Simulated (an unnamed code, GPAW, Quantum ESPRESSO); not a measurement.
# Monolayer T-TiI2: surface electronic structure, part 3 of 7

Aim: the bands that angle-resolved photoemission would see on monolayer T-TiI2, and the vacuum level. Spin–orbit coupling is left out of the bands unless a step names it.

unnamed code, Quantum ESPRESSO 7.5 and GPAW 26.7.0; DFT, LDA, plane-wave PAW, default files, scalar-relativistic (the session's first sound run).

So far, work function, upper face (eV): step 3 (relaxing the atoms) 3.72; step 4 (layer-resolved bands, DOS and potential) 3.72.

## (5) With PBEsol

This step: DFT, PBEsol, plane-wave PAW, default files, scalar-relativistic (unnamed code).

The run is repeated with PBEsol on the same cell, to see how much the levels hang on the functional.

Contents of input.yaml:

```yaml
crystal:
  lattice:
    - [3.8604399047, -3.0e-10, 0.0]
    - [-1.9302199521, 3.3432390274, 0.0]
    - [0.0, 0.0, 18.5265057851]
  atoms:
    - { symbol: I, position: [0.3333333333, 0.6666666667, 0.5897230529] }
    - { symbol: Ti, position: [0.0, 0.0, 0.5] }
    - { symbol: I, position: [0.6666666667, 0.3333333333, 0.4102769471] }
kpoints:
  mp_grid: { grid: [12, 12, 1] }
scf:
  occupations: { method: fermi_dirac, width: 0.05 }
  n_extra_bands: 8
hamiltonian:
  xc: pbesol
  pseudopotentials: { kind: paw }
output:
  forces: true
  write_potential: true
  volumetric_format: []
  eigenstates:
    kpoints:
      - [0.33333333, 0.33333333, 0.0]
      - [0.31666667, 0.31666667, 0.0]
      - [0.3, 0.3, 0.0]
      - [0.28333333, 0.28333333, 0.0]
      - [0.26666667, 0.26666667, 0.0]
      - [0.25, 0.25, 0.0]
      # [... 40 more points ...]
      - [0.36666667, 0.26666667, 0.0]
      - [0.35, 0.3, 0.0]
    e_range: [-8.0, 4.0]
    unfold:
      supercell_matrix: [[1, 0, 0], [0, 1, 0], [0, 0, 1]]
      layers:
        axis: 3
        edges: [0.194371, 0.432708, 0.467614, 0.532386, 0.567292, 0.805629]
```

Launch:

```console
$ dft run input.yaml --threads 4 --pin off --max-ram 12288MiB --backend cpu --events-out ev --progress --plain --runs-dir out
```

Numbers of over 12 decimals in the logs are rounded to 6 here.

The log of the run:

```text
[...]
Crystal: 3 atoms, lattice volume = 239.110 Å³
Basis set: ecut = 420 eV, 4693 PW (Γ), exchange–correlation on 54×54×250 points (8 copies of the dense FFT grid, shifted against one another)
Bands: 31, of which v1, the nominal top of the filled ones, is band 23 counted from 1 (22 counted from 0)
Symmetry: 12 space group operations
[...]
k-points: 19 of 144
[...]
SCF iter   1: F=—  HF=-17340.383087 eV  |F-HF|=—  |Δ(HF+E_count)|=         —  Δρ=2.06e-3  dr2=4.09e-2  ethr=1.77e-3  ⟨swp⟩=11.2  Hψ=3489  notcnv=0
[...]
SCF iter   6: F=-17340.373135 eV  HF=-17340.373135 eV  |F-HF|=5.19e-8  |Δ(HF+E_count)|=   8.48e-8  Δρ=7.90e-6  dr2=8.37e-8  ethr=2.17e-10  ⟨swp⟩=16.8  Hψ=4914  notcnv=0
SCF 1 converged in 6 iterations: F = -17340.373135 eV  dr2 = 8.37e-8
[...]
SCF converged after 6 iterations
Free energy (F): -17340.373135 eV
[...]
Internal energy: -17340.349070 eV  (E = F + TS)
E sigma→0 (E₀):  -17340.361102 eV
Entropy (-TS):   -0.024065 eV (-8.022 meV/atom)
Fermi energy:    1.550013 eV
[...]
--- Forces (eV/Å), atoms counted from 1 ---
  atom   1  I      0.00000000     0.00000000     0.32289296
  atom   2  Ti     0.00000000    -0.00000000     0.00000000
  atom   3  I      0.00000000    -0.00000000    -0.32289296
  max |Σ_I F_I| component: 3.47e-18 eV/Å
--- Band table (eV; the first three rows and the last of 19) ---
  k-point 0: bands = [... 19 lower, -2.1478, -0.7006, -0.7006, 1.3489, 1.3489, 1.4677, 3.1767, 3.1767, ... 4 higher]
  k-point 1: bands = [... 19 lower, -1.8887, -1.1741, -0.8521, 1.3358, 1.4783, 1.5931, 2.9283, 3.1330, ... 4 higher]
  k-point 2: bands = [... 19 lower, -2.1333, -1.8140, -1.1851, 1.1995, 1.7325, 1.8364, 2.6742, 3.0702, ... 4 higher]
  k-point 18: bands = [... 19 lower, -3.2903, -2.6585, -2.6585, 1.8528, 1.9981, 1.9981, 3.0317, 3.0317, ... 4 higher]
```

Elapsed: 4.6 s, on 4 threads of Intel Xeon Platinum 8488C (Sapphire Rapids), shared host; peak memory 0.67 GiB; 17 s of CPU time.

Numbers from this step:

* free energy: -17340.3731 eV
* energy at zero smearing: -17340.3611 eV
* smearing term TS: 0.02406 eV
* Fermi energy: 1.550 eV
* work function, upper face: 3.509 eV
* work function, lower face: 3.509 eV

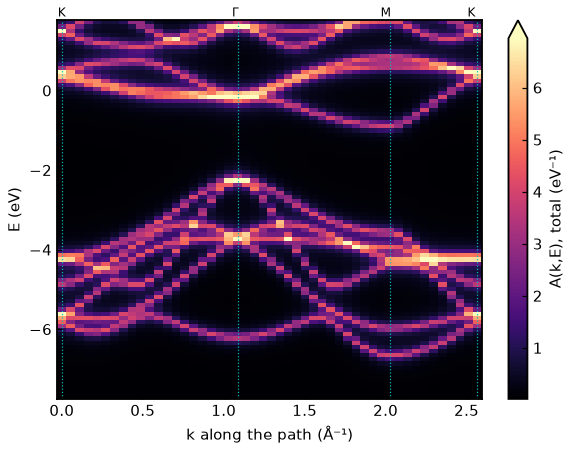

A(k,E), total over k along the path and E. Zero: Fermi level.

Peaks of A(k,E) at the labelled points: for each region the eleven nearest the zero at most, each over 6 % of that point's highest, and the highest may be left out; weight and spread sum the levels within three half widths or 0.3 eV, so near peaks share levels. Peaks of the spectral function, the first 40 of 55 rows:

```csv
point,weight on,E (eV),A (1/eV),weight near the peak,rms spread of levels (eV)
K,total,-5.86,4.999,3,0.1
K,total,-5.64,8.451,3,0.1
K,total,-4.84,4.211,1,0
K,total,-4.2,7.968,2,0
K,total,0.44,8.942,3,0.068
K,total,1.48,8.029,2,0
K,top,-5.86,1.572,0.912,0.101
K,top,-5.64,2.518,0.912,0.101
K,top,-4.84,1.582,0.381,0
K,top,-4.2,2.182,0.546,0
K,top,0.44,0.514,0.155,0.061
K,top,1.48,0.792,0.198,0
K,middle,-5.84,0.531,0.394,0.09
K,middle,-5.64,1.246,0.394,0.09
K,middle,-4.2,1.792,0.453,0
K,middle,0.44,6.584,2.179,0.068
K,middle,1.48,5.105,1.271,0
Γ,total,-6.2,3.989,1,0
Γ,total,-3.7,11.38,3,0.017
Γ,total,-2.26,7.911,2,0
Γ,total,-0.2,9.257,3,0.056
Γ,total,1.62,7.99,2,0
Γ,top,-6.2,0.992,0.249,0
Γ,top,-3.72,2.892,0.765,0.017
Γ,top,-2.26,2.909,0.738,0
Γ,top,-0.1,0.603,0.202,0.058
Γ,top,1.62,1.396,0.348,0
Γ,middle,-6.2,1.275,0.32,0
Γ,middle,-3.7,2.582,0.664,0.013
Γ,middle,-0.2,6.09,1.845,0.052
Γ,middle,1.62,4.502,1.134,0
M,total,-4.36,5.361,2,0.064
M,total,-4.26,5.465,2,0.064
M,total,-3.94,4.572,2,0.15
M,total,-3.56,4.228,1,0
M,total,-0.9,3.973,1,0
M,total,0.6,4.413,2,0.115
M,total,0.84,4.47,2,0.115
M,total,1.74,4.402,2,0.13
M,top,-6.66,1.225,0.303,0
```

From the Fermi level. Planar mean, electrostatic potential against z:

```csv
z (Å),"planar mean, electrostatic potential (eV)"
0,3.51
2,3.51
4,3.51
6,2.97
8,-4.87
10,-5.36
12,0.932
14,3.50
16,3.51
18,3.51
```

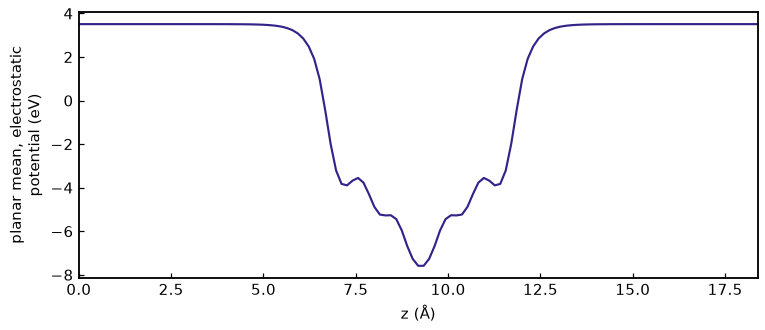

Planar mean, electrostatic potential, plotted against z.

Levels are drawn here with a half width of 0.08 eV, so heights of A(k,E) don't compare between steps with other widths.

The two runs compared:

```csv
quantity,this run,base run,difference
"work function, upper face (eV)",3.5087,3.7241,-0.215
"work function, lower face (eV)",3.5087,3.7241,-0.215
```

The two runs differ clearly in the work function, upper face: 3.51 eV against 3.72 eV.

[end of part 3 of 7]

[Logs are printed without paths, hosts, clocks, repeated set-up lines and the standing remarks that a program may print on its own settings, such as how far it seeks lower states.]

[Hosts, paths, dates, database ids (printed as entryN), source tags and the programs' standing remarks are cut or masked in the printed files.]

[Maps of the electrostatic potential energy from the unnamed code leave out the sawtooth potential of an applied field or a dipole correction, so their vacuum need not be flat; work functions include it.]
